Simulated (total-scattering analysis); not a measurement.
# Amorphous CdTe: G(r) peak by peak

Amorphous CdTe at 300 K, in a periodic box of 800 atoms; classical molecular dynamics, Stillinger-Weber II-VI potential (Zhou et al., Phys. Rev. B 88, 085309 (2013)). The density is 5.67 g/cm³. All curves are averages over 8.4 ps. How it was made: 800 atoms placed at random at 6.23 g/cm³, melted at 2600 K for 8 ps, cooled at 50 K/ps. So fast a quench leaves no time for crystals.

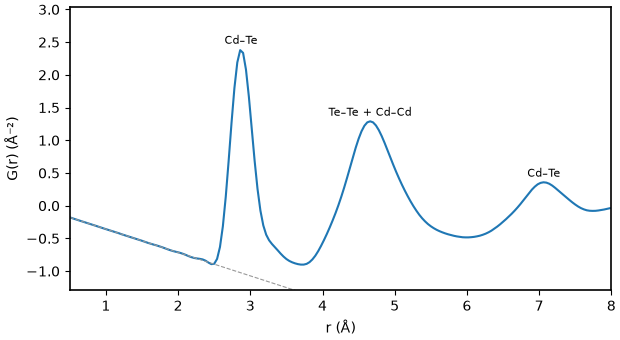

Here the peak at 2.87 Å comes mainly from Cd–Te pairs, that at 4.66 Å from Te–Te and Cd–Cd pairs together and that at 7.07 Å from Cd–Te pairs. The dashed line is −4πρ₀r, with 0.0284 atoms per Å³; G(r) runs along it at small r, where there are no pairs. The curve includes the broadening of a measurement up to Q = 20 Å⁻¹ with a Lorch window. It is the one for X-rays.

Values given without a source come from calculations.

Measured cost: 2.8 min on 1 thread of Arm Neoverse V1, shared host (LAMMPS, dynamics of 91800 steps in all, CdTe, 800 atoms).
